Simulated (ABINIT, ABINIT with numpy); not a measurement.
# Zero-point renormalisation of the gap of BP (scaled on purpose to 1.08 of the tabulated volume) by perturbation theory, part 2 of 2

How far do phonons shift the band edges of BP (scaled on purpose to 1.08 of the tabulated volume), and how fast does the sum over wavevectors converge?

ABINIT 10.8.3; DFT LDA, scalar-relativistic, plane waves, PseudoDojo norm-conserving pseudopotentials.

So far. Step 3 (Phonons and first-order potentials): The ε∞ is isotropic, 9.56. Step 6 (The electron–phonon self-energy, k-mesh 8×8×8, fine …): On the mass shell the zero-point shift moves by +16 meV from the mesh before. The band edge has moved to another point of the mesh, so part of the change comes from another state.

**7. Self-energy, k-mesh 16×16×16, fine mesh 16×16×16**

A denser mesh for the sum, with the potentials interpolated from the coarse one.

File eph_q16.abi:

```
# electron-phonon self-energy
optdriver 7
eph_task 4
getddb_filepath "merged_DDB"
getdvdb_filepath "merged_DVDB"
getwfk_filepath "nscf16_14o_WFK"
getpot_filepath "gso_POT"
ddb_ngqpt 4 4 4
eph_ngqpt_fine 16 16 16
eph_stern 1
eph_intmeth 1
zcut 0.01 eV
tmesh 0.0 100.0 9
gw_qprange 0
symsigma 1
eph_frohl_ntheta 12
nfreqsp 241
freqspmax 2.4 eV
prtphdos 0
mixprec 1
boxcutmin 1.1
tolwfr 1.0d-14

# basis, mesh and filling
ecut 38.0
ngkpt 16 16 16
nshiftk 1
shiftk 0.0 0.0 0.0
istwfk *1
occopt 1
nband 14
nstep 100
diemac 9.0
prtebands 0
prtgsr 0

# cell and atoms
acell 3*1.0 Angstrom
rprim 
    -2.327961254 0.0 2.327961254
    0.0 2.327961254 2.327961254
    -2.327961254 2.327961254 0.0
ntypat 2
znucl 5 15
natom 2
typat 1 2
xred 
    0.0 0.0 0.0
    0.25 0.25 0.25
pp_dirpath "./pseudo"
pseudos "B.upf, P.upf"
```

Run with:

```bash
$ OMP_NUM_THREADS=1 mpirun -n 4 abinit eph_q16.abi > eph_q16.log
```

Numbers of over 12 decimals in the logs are rounded to 6 here.

Output:

```text
- input  file    -> eph_q16.abi
- output file    -> eph_q16.abo
- root for input  files -> eph_q16i
- root for output files -> eph_q16o

 Symmetries : space group F-4 3 m (#216); Bravais cF (face-center cubic)
================================================================================
 Values of the parameters that define the memory need of the present run
     intxc =       0    ionmov =       0      iscf =       7    lmnmax =       6
     lnmax =       6     mgfft =      20  mpssoang =       3    mqgrid =    3001
[...]
tolwfr      1.00000000E-14
            tmesh      0.00000000E+00  1.00000000E+02  9.00000000E+00
            typat      1  2
           xangst      0.0000000000E+00  0.0000000000E+00  0.0000000000E+00
[...]
xcart      0.0000000000E+00  0.0000000000E+00  0.0000000000E+00
                      -2.1996046009E+00  2.1996046009E+00  2.1996046009E+00
             xred      0.0000000000E+00  0.0000000000E+00  0.0000000000E+00
                       2.5000000000E-01  2.5000000000E-01  2.5000000000E-01
             zcut      3.67493222E-04 Hartree
            znucl        5.00000   15.00000

================================================================================
```

Run time: 56 s. Hardware: 4 MPI ranks of Arm Neoverse V1, shared host; peak memory 0.12 GiB.

Bands 1 to 4 are filled; E_QP and Z are left blank where the level sits near a pole and the linearised equation fails. Self energy, by row:

| T (K) | k1 | k2 | k3 | band | E_KS (eV) | E_QP (eV) | E_QP - E_KS (eV) | Re Sigma(E_KS) (eV) | Im Sigma(E_KS) (eV) | Z | Fan-Migdal (eV) | Debye-Waller (eV) |
| --- | --- | --- | --- | --- | --- | --- | --- | --- | --- | --- | --- | --- |
| 0 | 0 | 0 | 0 | 2 | 6.38 | 6.434 | 0.054 | 0.059 | -0.001 | 0.92 | -0.723 | 0.781 |
| 0 | 0 | 0 | 0 | 3 | 6.38 | 6.434 | 0.054 | 0.059 | -0.001 | 0.92 | -0.723 | 0.781 |
| 0 | 0 | 0 | 0 | 4 | 6.38 | 6.434 | 0.054 | 0.059 | -0.001 | 0.92 | -0.723 | 0.781 |
| 0 | 0 | 0 | 0 | 5 | 9.658 | - | - | -0.093 | -0.096 | - | -0.624 | 0.531 |
| 0 | 0 | 0 | 0 | 6 | 9.658 | - | - | -0.093 | -0.096 | - | -0.624 | 0.531 |
| 0 | 0 | 0 | 0 | 7 | 9.658 | - | - | -0.093 | -0.096 | - | -0.624 | 0.531 |
| 300 | 0 | 0 | 0 | 2 | 6.38 | 6.444 | 0.063 | 0.068 | -0.002 | 0.927 | -1.07 | 1.138 |
| 300 | 0 | 0 | 0 | 3 | 6.38 | 6.444 | 0.063 | 0.068 | -0.002 | 0.927 | -1.07 | 1.138 |
| 300 | 0 | 0 | 0 | 4 | 6.38 | 6.444 | 0.063 | 0.068 | -0.002 | 0.927 | -1.07 | 1.138 |
| 300 | 0 | 0 | 0 | 5 | 9.658 | 9.561 | -0.097 | -0.104 | -0.113 | 0.933 | -0.896 | 0.792 |
| 300 | 0 | 0 | 0 | 6 | 9.658 | 9.561 | -0.097 | -0.104 | -0.113 | 0.933 | -0.896 | 0.792 |
| 300 | 0 | 0 | 0 | 7 | 9.658 | 9.561 | -0.097 | -0.104 | -0.113 | 0.933 | -0.896 | 0.792 |
| 600 | 0 | 0 | 0 | 2 | 6.38 | 6.488 | 0.107 | 0.103 | -0.008 | 1.04 | -1.764 | 1.867 |
| 600 | 0 | 0 | 0 | 3 | 6.38 | 6.488 | 0.107 | 0.103 | -0.008 | 1.04 | -1.764 | 1.867 |
| 600 | 0 | 0 | 0 | 4 | 6.38 | 6.488 | 0.107 | 0.103 | -0.008 | 1.04 | -1.764 | 1.867 |
| 600 | 0 | 0 | 0 | 5 | 9.658 | 9.574 | -0.083 | -0.15 | -0.164 | 0.557 | -1.465 | 1.315 |
| 600 | 0 | 0 | 0 | 6 | 9.658 | 9.574 | -0.083 | -0.15 | -0.164 | 0.557 | -1.465 | 1.315 |
| 600 | 0 | 0 | 0 | 7 | 9.658 | 9.574 | -0.083 | -0.15 | -0.164 | 0.557 | -1.465 | 1.315 |
| 0 | 0.375 | 0.375 | 0 | 3 | 2.88 | - | - | -0.009 | -0.055 | - | -0.543 | 0.533 |
| 0 | 0.375 | 0.375 | 0 | 4 | 2.88 | - | - | -0.009 | -0.055 | - | -0.543 | 0.533 |
| 0 | 0.375 | 0.375 | 0 | 5 | 7.684 | 7.634 | -0.05 | -0.054 | -0.001 | 0.939 | -0.321 | 0.267 |
| 300 | 0.375 | 0.375 | 0 | 3 | 2.88 | - | - | -0.003 | -0.069 | - | -0.784 | 0.781 |
| 300 | 0.375 | 0.375 | 0 | 4 | 2.88 | - | - | -0.003 | -0.069 | - | -0.784 | 0.781 |
| 300 | 0.375 | 0.375 | 0 | 5 | 7.684 | 7.626 | -0.059 | -0.064 | -0.001 | 0.92 | -0.468 | 0.404 |
| 600 | 0.375 | 0.375 | 0 | 3 | 2.88 | - | - | 0.005 | -0.105 | - | -1.278 | 1.283 |
| 600 | 0.375 | 0.375 | 0 | 4 | 2.88 | - | - | 0.005 | -0.105 | - | -1.278 | 1.283 |
| 600 | 0.375 | 0.375 | 0 | 5 | 7.684 | 7.601 | -0.083 | -0.095 | -0.003 | 0.874 | -0.77 | 0.675 |

Non-adiabatic Allen-Heine-Cardona theory, fixed cell. Shift of the fundamental gap, on the mass shell against temperature:

| temperature (K) | shift of the fundamental gap, on the mass shell (meV) |
| --- | --- |
| 0 | -113 |
| 100 | -113 |
| 200 | -119 |
| 300 | -132 |
| 400 | -151 |
| 500 | -173 |
| 600 | -198 |
| 700 | -224 |
| 800 | -252 |

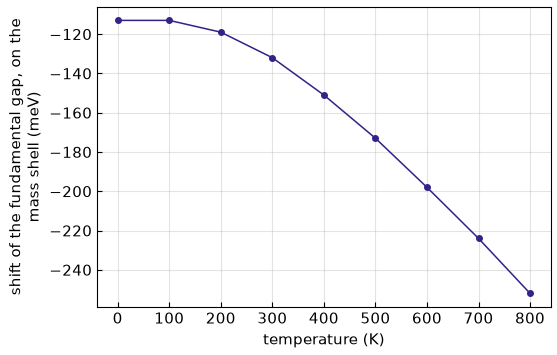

Shift of the fundamental gap, on the mass shell against temperature.

On the mass shell the zero-point shift moves by +0 meV from the mesh before.

**8. Bands for the sum, k-mesh 24×24×24**

Against step 4, at the same geometry, the k-mesh changes.

File nscf24_14.abi:

```
# bands on the mesh of the sum
iscf -2
getden_filepath "gso_DEN"
tolwfr 1.0d-16
nbdbuf 4
prtwf 1

# basis, mesh and filling
ecut 38.0
ngkpt 24 24 24
nshiftk 1
shiftk 0.0 0.0 0.0
istwfk *1
occopt 1
nband 18
nstep 100
diemac 9.0
prtebands 0
prtgsr 0

# cell and atoms
acell 3*1.0 Angstrom
rprim 
    -2.327961254 0.0 2.327961254
    0.0 2.327961254 2.327961254
    -2.327961254 2.327961254 0.0
ntypat 2
znucl 5 15
natom 2
typat 1 2
xred 
    0.0 0.0 0.0
    0.25 0.25 0.25
pp_dirpath "./pseudo"
pseudos "B.upf, P.upf"
```

The mesh is denser.

Run with:

```bash
$ OMP_NUM_THREADS=1 mpirun -n 4 abinit nscf24_14.abi > nscf24_14.log
```

Output:

```text
- input  file    -> nscf24_14.abi
- output file    -> nscf24_14.abo
- root for input  files -> nscf24_14i
- root for output files -> nscf24_14o

 Symmetries : space group F-4 3 m (#216); Bravais cF (face-center cubic)
================================================================================
 Values of the parameters that define the memory need of the present run
     intxc =       0    ionmov =       0      iscf =      -2    lmnmax =       6
     lnmax =       6     mgfft =      36  mpssoang =       3    mqgrid =    3001
[...]
[...]
                       outvars : Printing only first  50 k-points.
           xangst      0.0000000000E+00  0.0000000000E+00  0.0000000000E+00
[...]
xcart      0.0000000000E+00  0.0000000000E+00  0.0000000000E+00
                      -2.1996046009E+00  2.1996046009E+00  2.1996046009E+00
             xred      0.0000000000E+00  0.0000000000E+00  0.0000000000E+00
                       2.5000000000E-01  2.5000000000E-01  2.5000000000E-01
            znucl        5.00000   15.00000

================================================================================
```

Wall time 82 s (4 MPI ranks); peak memory 0.12 GiB.

This step gave:

- gap on the mesh of this run: 1.286 eV

Against step 4 (now k-mesh 24×24×24), the gap on the mesh of this run goes from 1.44 eV to 1.29 eV.

**9. The electron–phonon self-energy, k-mesh 24×24×24, fine mesh 24×24×24**

A denser mesh for the sum, with the potentials interpolated from the coarse one.

eph_q24.abi, as its differences from eph_q16.abi of step 7:

```diff
@@ -5,6 +5,6 @@
 getdvdb_filepath "merged_DVDB"
-getwfk_filepath "nscf16_14o_WFK"
+getwfk_filepath "nscf24_14o_WFK"
 getpot_filepath "gso_POT"
 ddb_ngqpt 4 4 4
-eph_ngqpt_fine 16 16 16
+eph_ngqpt_fine 24 24 24
 eph_stern 1
@@ -25,3 +25,3 @@
 ecut 38.0
-ngkpt 16 16 16
+ngkpt 24 24 24
 nshiftk 1
```

Run with:

```bash
$ OMP_NUM_THREADS=1 mpirun -n 4 abinit eph_q24.abi > eph_q24.log
```

Output:

```text
- input  file    -> eph_q24.abi
- output file    -> eph_q24.abo
- root for input  files -> eph_q24i
- root for output files -> eph_q24o

 Symmetries : space group F-4 3 m (#216); Bravais cF (face-center cubic)
================================================================================
 Values of the parameters that define the memory need of the present run
     intxc =       0    ionmov =       0      iscf =       7    lmnmax =       6
     lnmax =       6     mgfft =      20  mpssoang =       3    mqgrid =    3001
[...]
tolwfr      1.00000000E-14
            tmesh      0.00000000E+00  1.00000000E+02  9.00000000E+00
            typat      1  2
           xangst      0.0000000000E+00  0.0000000000E+00  0.0000000000E+00
[...]
xcart      0.0000000000E+00  0.0000000000E+00  0.0000000000E+00
                      -2.1996046009E+00  2.1996046009E+00  2.1996046009E+00
             xred      0.0000000000E+00  0.0000000000E+00  0.0000000000E+00
                       2.5000000000E-01  2.5000000000E-01  2.5000000000E-01
             zcut      3.67493222E-04 Hartree
            znucl        5.00000   15.00000

================================================================================
```

The job ended after 2.7 min (4 MPI ranks; peak memory 0.18 GiB; 11 min of CPU time).

Bands 1 to 4 are filled; E_QP and Z are left blank where the level sits near a pole and the linearised equation fails. Self energy, by row:

| T (K) | k1 | k2 | k3 | band | E_KS (eV) | E_QP (eV) | E_QP - E_KS (eV) | Re Sigma(E_KS) (eV) | Im Sigma(E_KS) (eV) | Z | Fan-Migdal (eV) | Debye-Waller (eV) |
| --- | --- | --- | --- | --- | --- | --- | --- | --- | --- | --- | --- | --- |
| 0 | 0 | 0 | 0 | 2 | 6.38 | 6.435 | 0.054 | 0.059 | -0.001 | 0.923 | -0.723 | 0.782 |
| 0 | 0 | 0 | 0 | 3 | 6.38 | 6.435 | 0.054 | 0.059 | -0.001 | 0.923 | -0.723 | 0.782 |
| 0 | 0 | 0 | 0 | 4 | 6.38 | 6.435 | 0.054 | 0.059 | -0.001 | 0.923 | -0.723 | 0.782 |
| 0 | 0 | 0 | 0 | 5 | 9.658 | 9.584 | -0.074 | -0.102 | -0.086 | 0.725 | -0.633 | 0.531 |
| 0 | 0 | 0 | 0 | 6 | 9.658 | 9.584 | -0.074 | -0.102 | -0.086 | 0.725 | -0.633 | 0.531 |
| 0 | 0 | 0 | 0 | 7 | 9.658 | 9.584 | -0.074 | -0.102 | -0.086 | 0.725 | -0.633 | 0.531 |
| 300 | 0 | 0 | 0 | 2 | 6.38 | 6.441 | 0.061 | 0.068 | -0.001 | 0.894 | -1.083 | 1.151 |
| 300 | 0 | 0 | 0 | 3 | 6.38 | 6.441 | 0.061 | 0.068 | -0.001 | 0.894 | -1.083 | 1.151 |
| 300 | 0 | 0 | 0 | 4 | 6.38 | 6.441 | 0.061 | 0.068 | -0.001 | 0.894 | -1.083 | 1.151 |
| 300 | 0 | 0 | 0 | 5 | 9.658 | 9.571 | -0.086 | -0.115 | -0.105 | 0.752 | -0.916 | 0.801 |
| 300 | 0 | 0 | 0 | 6 | 9.658 | 9.571 | -0.086 | -0.115 | -0.105 | 0.752 | -0.916 | 0.801 |
| 300 | 0 | 0 | 0 | 7 | 9.658 | 9.571 | -0.086 | -0.115 | -0.105 | 0.752 | -0.916 | 0.801 |
| 600 | 0 | 0 | 0 | 2 | 6.38 | 6.462 | 0.081 | 0.1 | -0.002 | 0.816 | -1.793 | 1.893 |
| 600 | 0 | 0 | 0 | 3 | 6.38 | 6.462 | 0.081 | 0.1 | -0.002 | 0.816 | -1.793 | 1.893 |
| 600 | 0 | 0 | 0 | 4 | 6.38 | 6.462 | 0.081 | 0.1 | -0.002 | 0.816 | -1.793 | 1.893 |
| 600 | 0 | 0 | 0 | 5 | 9.658 | 9.546 | -0.112 | -0.157 | -0.159 | 0.712 | -1.49 | 1.334 |
| 600 | 0 | 0 | 0 | 6 | 9.658 | 9.546 | -0.112 | -0.157 | -0.159 | 0.712 | -1.49 | 1.334 |
| 600 | 0 | 0 | 0 | 7 | 9.658 | 9.546 | -0.112 | -0.157 | -0.159 | 0.712 | -1.49 | 1.334 |
| 0 | 0.4167 | 0.4167 | 0 | 3 | 2.696 | - | - | 0.001 | -0.055 | - | -0.526 | 0.527 |
| 0 | 0.4167 | 0.4167 | 0 | 4 | 2.696 | - | - | 0.001 | -0.055 | - | -0.526 | 0.527 |
| 0 | 0.4167 | 0.4167 | 0 | 5 | 7.666 | 7.616 | -0.049 | -0.052 | -0.001 | 0.951 | -0.282 | 0.23 |
| 300 | 0.4167 | 0.4167 | 0 | 3 | 2.696 | - | - | 0.007 | -0.071 | - | -0.773 | 0.779 |
| 300 | 0.4167 | 0.4167 | 0 | 4 | 2.696 | - | - | 0.007 | -0.071 | - | -0.773 | 0.779 |
| 300 | 0.4167 | 0.4167 | 0 | 5 | 7.666 | 7.607 | -0.059 | -0.063 | -0.001 | 0.93 | -0.417 | 0.354 |
| 600 | 0.4167 | 0.4167 | 0 | 3 | 2.696 | - | - | 0.013 | -0.11 | - | -1.271 | 1.284 |
| 600 | 0.4167 | 0.4167 | 0 | 4 | 2.696 | - | - | 0.013 | -0.11 | - | -1.271 | 1.284 |
| 600 | 0.4167 | 0.4167 | 0 | 5 | 7.666 | 7.581 | -0.085 | -0.096 | -0.002 | 0.883 | -0.691 | 0.595 |

Non-adiabatic Allen-Heine-Cardona theory, fixed cell. The shift of the fundamental gap, on the mass shell by temperature:

| temperature (K) | shift of the fundamental gap, on the mass shell (meV) |
| --- | --- |
| 0 | -111 |
| 100 | -112 |
| 200 | -118 |
| 300 | -131 |
| 400 | -150 |
| 500 | -172 |
| 600 | -196 |
| 700 | -221 |
| 800 | -247 |

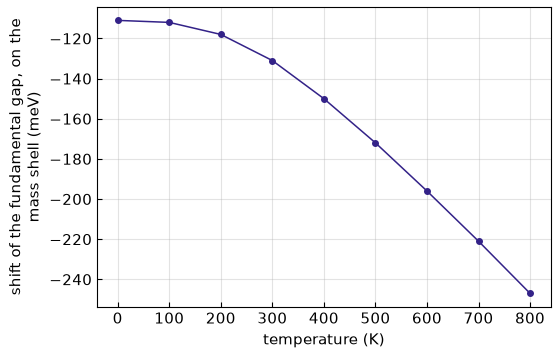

Shift of the fundamental gap, on the mass shell against temperature.

On the mass shell the zero-point shift moves by +2 meV from the mesh before. The band edge has moved to another point of the mesh, so part of the change comes from another state.

**10. Self-energy on 24×24×24, no Fröhlich term, k-mesh 24×24×24, fine mesh 24×24×24**

eph_q24-nofrohl.abi, as its differences from eph_q24.abi of step 9:

```diff
@@ -15,3 +15,3 @@
 symsigma 1
-eph_frohl_ntheta 12
+eph_frohl_ntheta 0
 nfreqsp 241
```

Run with:

```bash
$ OMP_NUM_THREADS=1 mpirun -n 4 abinit eph_q24-nofrohl.abi > eph_q24-nofrohl.log
```

Output:

```text
- input  file    -> eph_q24-nofrohl.abi
- output file    -> eph_q24-nofrohl.abo
- root for input  files -> eph_q24-nofrohli
- root for output files -> eph_q24-nofrohlo

 Symmetries : space group F-4 3 m (#216); Bravais cF (face-center cubic)
================================================================================
 Values of the parameters that define the memory need of the present run
     intxc =       0    ionmov =       0      iscf =       7    lmnmax =       6
     lnmax =       6     mgfft =      20  mpssoang =       3    mqgrid =    3001
[...]
tolwfr      1.00000000E-14
            tmesh      0.00000000E+00  1.00000000E+02  9.00000000E+00
            typat      1  2
           xangst      0.0000000000E+00  0.0000000000E+00  0.0000000000E+00
[...]
xcart      0.0000000000E+00  0.0000000000E+00  0.0000000000E+00
                      -2.1996046009E+00  2.1996046009E+00  2.1996046009E+00
             xred      0.0000000000E+00  0.0000000000E+00  0.0000000000E+00
                       2.5000000000E-01  2.5000000000E-01  2.5000000000E-01
             zcut      3.67493222E-04 Hartree
            znucl        5.00000   15.00000

================================================================================
```

The job ended after 2.7 min (4 MPI ranks; peak memory 0.17 GiB; 11 min of CPU time).

Bands 1 to 4 are filled; E_QP and Z are left blank where the level sits near a pole and the linearised equation fails. Self energy, by row:

| T (K) | k1 | k2 | k3 | band | E_KS (eV) | E_QP (eV) | E_QP - E_KS (eV) | Re Sigma(E_KS) (eV) | Im Sigma(E_KS) (eV) | Z | Fan-Migdal (eV) | Debye-Waller (eV) |
| --- | --- | --- | --- | --- | --- | --- | --- | --- | --- | --- | --- | --- |
| 0 | 0 | 0 | 0 | 2 | 6.38 | 6.435 | 0.054 | 0.059 | -0.001 | 0.923 | -0.723 | 0.782 |
| 0 | 0 | 0 | 0 | 3 | 6.38 | 6.435 | 0.054 | 0.059 | -0.001 | 0.923 | -0.723 | 0.782 |
| 0 | 0 | 0 | 0 | 4 | 6.38 | 6.435 | 0.054 | 0.059 | -0.001 | 0.923 | -0.723 | 0.782 |
| 0 | 0 | 0 | 0 | 5 | 9.658 | 9.584 | -0.074 | -0.102 | -0.086 | 0.725 | -0.633 | 0.531 |
| 0 | 0 | 0 | 0 | 6 | 9.658 | 9.584 | -0.074 | -0.102 | -0.086 | 0.725 | -0.633 | 0.531 |
| 0 | 0 | 0 | 0 | 7 | 9.658 | 9.584 | -0.074 | -0.102 | -0.086 | 0.725 | -0.633 | 0.531 |
| 300 | 0 | 0 | 0 | 2 | 6.38 | 6.441 | 0.061 | 0.068 | -0.001 | 0.894 | -1.083 | 1.151 |
| 300 | 0 | 0 | 0 | 3 | 6.38 | 6.441 | 0.061 | 0.068 | -0.001 | 0.894 | -1.083 | 1.151 |
| 300 | 0 | 0 | 0 | 4 | 6.38 | 6.441 | 0.061 | 0.068 | -0.001 | 0.894 | -1.083 | 1.151 |
| 300 | 0 | 0 | 0 | 5 | 9.658 | 9.571 | -0.086 | -0.115 | -0.105 | 0.752 | -0.916 | 0.801 |
| 300 | 0 | 0 | 0 | 6 | 9.658 | 9.571 | -0.086 | -0.115 | -0.105 | 0.752 | -0.916 | 0.801 |
| 300 | 0 | 0 | 0 | 7 | 9.658 | 9.571 | -0.086 | -0.115 | -0.105 | 0.752 | -0.916 | 0.801 |
| 600 | 0 | 0 | 0 | 2 | 6.38 | 6.462 | 0.081 | 0.1 | -0.002 | 0.816 | -1.793 | 1.893 |
| 600 | 0 | 0 | 0 | 3 | 6.38 | 6.462 | 0.081 | 0.1 | -0.002 | 0.816 | -1.793 | 1.893 |
| 600 | 0 | 0 | 0 | 4 | 6.38 | 6.462 | 0.081 | 0.1 | -0.002 | 0.816 | -1.793 | 1.893 |
| 600 | 0 | 0 | 0 | 5 | 9.658 | 9.546 | -0.112 | -0.157 | -0.159 | 0.712 | -1.49 | 1.334 |
| 600 | 0 | 0 | 0 | 6 | 9.658 | 9.546 | -0.112 | -0.157 | -0.159 | 0.712 | -1.49 | 1.334 |
| 600 | 0 | 0 | 0 | 7 | 9.658 | 9.546 | -0.112 | -0.157 | -0.159 | 0.712 | -1.49 | 1.334 |
| 0 | 0.4167 | 0.4167 | 0 | 3 | 2.696 | - | - | 0.001 | -0.055 | - | -0.527 | 0.527 |
| 0 | 0.4167 | 0.4167 | 0 | 4 | 2.696 | - | - | 0.001 | -0.055 | - | -0.527 | 0.527 |
| 0 | 0.4167 | 0.4167 | 0 | 5 | 7.666 | 7.617 | -0.049 | -0.052 | -0.001 | 0.951 | -0.281 | 0.23 |
| 300 | 0.4167 | 0.4167 | 0 | 3 | 2.696 | - | - | 0.007 | -0.071 | - | -0.773 | 0.779 |
| 300 | 0.4167 | 0.4167 | 0 | 4 | 2.696 | - | - | 0.007 | -0.071 | - | -0.773 | 0.779 |
| 300 | 0.4167 | 0.4167 | 0 | 5 | 7.666 | 7.607 | -0.059 | -0.063 | -0.001 | 0.93 | -0.417 | 0.354 |
| 600 | 0.4167 | 0.4167 | 0 | 3 | 2.696 | - | - | 0.013 | -0.11 | - | -1.272 | 1.284 |
| 600 | 0.4167 | 0.4167 | 0 | 4 | 2.696 | - | - | 0.013 | -0.11 | - | -1.272 | 1.284 |
| 600 | 0.4167 | 0.4167 | 0 | 5 | 7.666 | 7.581 | -0.085 | -0.096 | -0.002 | 0.883 | -0.691 | 0.595 |

Non-adiabatic Allen-Heine-Cardona theory, fixed cell. The shift of the fundamental gap, on the mass shell by temperature:

| temperature (K) | shift of the fundamental gap, on the mass shell (meV) |
| --- | --- |
| 0 | -111 |
| 100 | -113 |
| 200 | -118 |
| 300 | -131 |
| 400 | -150 |
| 500 | -172 |
| 600 | -196 |
| 700 | -221 |
| 800 | -247 |

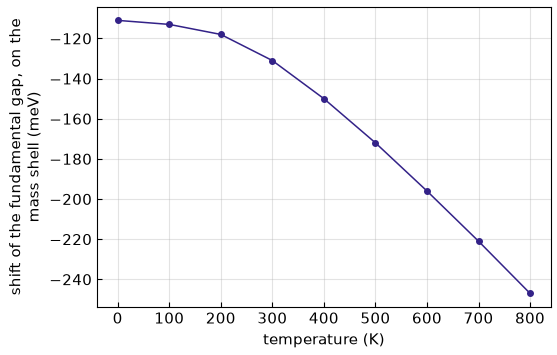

Shift of the fundamental gap, on the mass shell against temperature.

This run: without the analytic Froehlich term at the zone centre.

**11. Convergence with the mesh**

This step: DFT LDA, scalar-relativistic, plane waves, PseudoDojo norm-conserving pseudopotentials (ABINIT with numpy post-processing).

Hardware: a CPU of Arm Neoverse V1, shared host.

Fundamental gap on each mesh; potentials interpolated from the coarse mesh. Series, by row:

| mesh of the sum | Kohn-Sham gap (eV) | zero-point shift, linearised quasiparticle equation (meV) | zero-point shift on the mass shell (meV) | the same without the Froehlich term at the zone centre (meV) | shift at 300 K on the mass shell (meV) | CPU time with the phonons (s) |
| --- | --- | --- | --- | --- | --- | --- |
| 4x4x4 | 1.445 | -85 | -129 | -182 | -146 | 3441 |
| 8x8x8 | 1.304 | -101 | -113 | -120 | -132 | 3487 |
| 16x16x16 | 1.304 | -104 | -113 | -113 | -132 | 3750 |
| 24x24x24 | 1.286 | -103 | -111 | -111 | -131 | 4386 |

**12. Outcome**

```yaml
kohn_sham_gap: 1.29 eV
zero_point_shift_of_the_gap_4x4x4_wavevectors: -129 meV on the mass shell, -85 meV linearised
zero_point_shift_of_the_gap_8x8x8_wavevectors: -113 meV on the mass shell, -101 meV linearised
zero_point_shift_of_the_gap_16x16x16_wavevectors: -113 meV on the mass shell, -104 meV linearised
zero_point_shift_of_the_gap_24x24x24_wavevectors: -111 meV on the mass shell, -103 meV linearised
shift_at_300_k_densest_mesh: -131 meV
```

Zero-point motion shifts the gap of BP (scaled on purpose to 1.08 of the tabulated volume) by -111 meV on the densest mesh, 9 % of the Kohn–Sham gap, and heating to 300 K adds -20 meV. The cell is of space group F-43m, at a pressure of -16 GPa at this level. On the densest mesh the valence top moves by +59 meV and the conduction bottom by -52 meV at 0 K. The last refinement of the mesh changed the shift by +2 meV, which is small against the shift. On the 4×4×4, 8×8×8 and 16×16×16 mesh the band edge falls on another point than on the densest one, so the state is not quite the same. Thermal expansion and anharmonic terms are left out, and cutoffs and meshes are modest. On the mass shell means the self-energy taken at the Kohn–Sham level; linearised means that value times the weight Z.

[Launcher and loader lines and one remark on files are left out of these logs.]

[Logs are printed without paths, hosts, clocks, repeated set-up lines and the standing remarks that a program may print on its own settings, such as how far it seeks lower states.]

[Hosts, paths, dates, database ids (printed as entryN), source tags and the programs' standing remarks are cut or masked in the printed files.]
